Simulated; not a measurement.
# How the atoms sit in Bi₂TeO₆

Bi₂TeO₆, orthorhombic, space group Cmce (No. 64), a = 5.387 Å, b = 16.661 Å and c = 5.386 Å. The picture shows the structure after relaxing cell and atoms with r²SCAN.

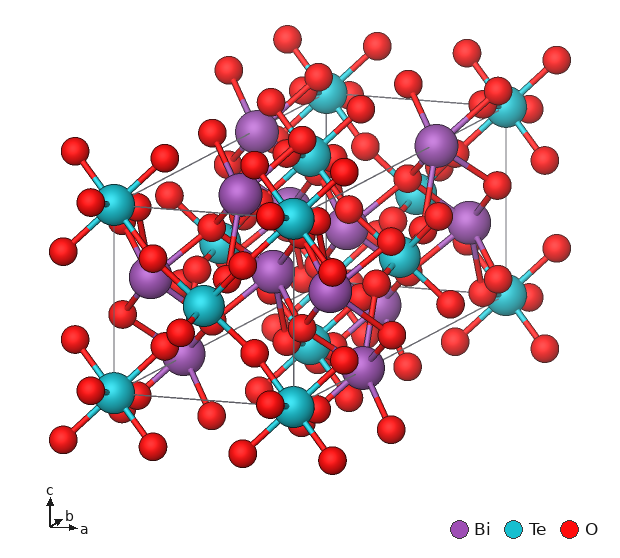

The frame is the conventional cell. Atoms beyond the cell are drawn where they complete the neighbours of those inside.

Around each Bi lie five O, two at 2.24 Å and three at 2.35–2.44 Å. Around each Te lie six O, at the corners of an octahedron, 1.87–1.96 Å away. The TeO₆ octahedra share corners with one another. Taken together, the bonds run through the whole crystal in three dimensions.

The conventional cell holds 4 formula units in 483.4 Å³, which makes a density of 8.81 g/cm³. The structure is taken as given: this run doesn't tell whether it is the form that the compound takes at room conditions.

Cost of the run (cell relaxation, r2SCAN, Bi2TeO6, 18 atoms, k-mesh 6×6×5, cutoff 500 eV): 3.1 min of wall time on 4 threads of Arm Neoverse V2, shared host.
